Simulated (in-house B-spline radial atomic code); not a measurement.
# U⁴⁺: excited configurations

Wanted: excitation energies of U⁴⁺ as differences of total energies (ΔSCF).

The numbers are computed with in-house B-spline radial atomic code version 1 (Dirac-Hartree-Fock, average of configuration, Fermi nucleus, basis-set limit), except any that are marked as measured or tabulated.

### 1 The system

| Item | Value |
| --- | --- |
| element | uranium (Z = 92) |
| charge | +4 |
| electrons | 88 |
| configuration | [Rn] 5f2 |
| Hamiltonian | Dirac-Coulomb |
| nucleus | Fermi, rms radius 5.857 fm |

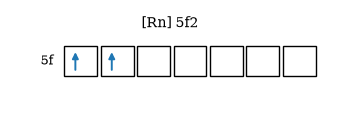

Occupation of the outer shells (arrows by Hund's rule).

The boxes draw the filling by Hund's rule, which heavy ions in jj coupling don't follow; these runs average over all states of the configuration.

Input settings:

```ini
Z = 92
electrons = 88.0
configuration = [Rn] 5f2
hamiltonian = dirac
method = hf
spin_polarised = False
nucleus = fermi
rms_radius = 5.8571
mass_number = 238
atomic_mass = 238.050786936
speed_of_light = 137.035999084
```

The reference is known from an earlier run: -28049.884650 hartree in all. Up to eight levels, counted from the top:

```csv
orbital,occupation,energy (eV),<r> (bohr)
5p3/2,4,-258.51,0.7731
5d3/2,4,-156.21,0.8664
5d5/2,6,-147.74,0.8935
6s1/2,2,-94.291,1.467
6p1/2,2,-71.816,1.602
6p3/2,4,-61.132,1.788
5f5/2,0.857143,-46.506,1.299
5f7/2,1.14286,-45.670,1.323
```

### 2 [Rn] 5f1 8g1

Input settings:

```ini
Z = 92
electrons = 88.0
configuration = [Rn] 5f1 8g1
hamiltonian = dirac
method = hf
spin_polarised = False
nucleus = fermi
rms_radius = 5.8571
mass_number = 238
atomic_mass = 238.050786936
speed_of_light = 137.035999084
```

### 3 Configuration [Rn] 5f1 7d1

The settings differ from step 2 so:

```diff
@@ -2,3 +2,3 @@
 electrons = 88.0
-configuration = [Rn] 5f1 8g1
+configuration = [Rn] 5f1 7d1
 hamiltonian = dirac
```

### 4 [Rn] 5f1 10f1

The settings differ from step 3 so:

```diff
@@ -2,3 +2,3 @@
 electrons = 88.0
-configuration = [Rn] 5f1 7d1
+configuration = [Rn] 5f1 10f1
 hamiltonian = dirac
```

### 5 [Xe] 4f13 5d10 5f2 5g1 6s2 6p6

The settings differ from step 4 so:

```diff
@@ -2,3 +2,3 @@
 electrons = 88.0
-configuration = [Rn] 5f1 10f1
+configuration = [Xe] 4f13 5d10 5f2 5g1 6s2 6p6
 hamiltonian = dirac
```

### 6 [Xe] 4f14 5d10 5f2 6s2 6p5 7p1

The settings differ from step 5 so:

```diff
@@ -2,3 +2,3 @@
 electrons = 88.0
-configuration = [Xe] 4f13 5d10 5f2 5g1 6s2 6p6
+configuration = [Xe] 4f14 5d10 5f2 6s2 6p5 7p1
 hamiltonian = dirac
```

### 7 Run with [Rn] 5f1 6g1

The settings differ from step 6 so:

```diff
@@ -2,3 +2,3 @@
 electrons = 88.0
-configuration = [Xe] 4f14 5d10 5f2 6s2 6p5 7p1
+configuration = [Rn] 5f1 6g1
 hamiltonian = dirac
```

Before running: How far above the reference does each configuration lie (order and size, in eV)?

As calculated:

| net move | configuration | energy above the reference (eV) | with Breit, QED, recoil (eV) | largest <r> (bohr) |
| --- | --- | --- | --- | --- |
| 5f → 7d | [Rn] 5f1 7d1 | 24.693 | 24.839 | 4.78 |
| 5f → 6g | [Rn] 5f1 6g1 | 34.878 | 35.025 | 8.53 |
| 6p → 7p | [Xe] 4f14 5d10 5f2 6s2 6p5 7p1 | 36.442 | 36.381 | 3.78 |
| 5f → 8g | [Rn] 5f1 8g1 | 39.070 | 39.217 | 16.8 |
| 5f → 10f | [Rn] 5f1 10f1 | 39.433 | 39.579 | 19.1 |
| 4f → 5g | [Xe] 4f13 5d10 5f2 5g1 6s2 6p6 | 418.44 | 418.86 | 5.34 |

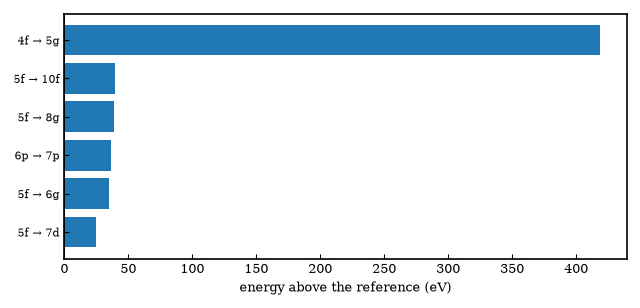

The configurations in order of energy, labelled by the net move of electrons.

Quantum defects of the promoted electron, δ = n − ζ/√(−2ε) with ζ = 5 and ε its orbital energy in hartree:

| promotion | δ |
| --- | --- |
| 5f → 7d | 2.854 |
| 6p → 7p | 3.491 |
| 5f → 8g | 0.068 |
| 5f → 10f | 1.832 |

The energies run from 24.693 eV (5f → 7d) to 418.44 eV (4f → 5g). 1 of them lies more than 2 % above the ionisation threshold that Koopmans' theorem gives (45.670 eV), where such states can decay by emitting an electron. Of those tabulated, the defect is largest for 7p (3.49) and least for 8g (0.07): low angular momentum penetrates the core, high angular momentum stays outside it. Two partly filled shells share a symmetry and can mix in the average, which may lower the energy, for: 6p → 7p; 5f → 10f; 4f → 5g. These are averages over configurations, without correlation, not spectroscopic levels.

Time and hardware: 7 timed runs behind this took 2 to 4.5 s of wall time each (median 2.2 s), on one thread (processor not recorded).
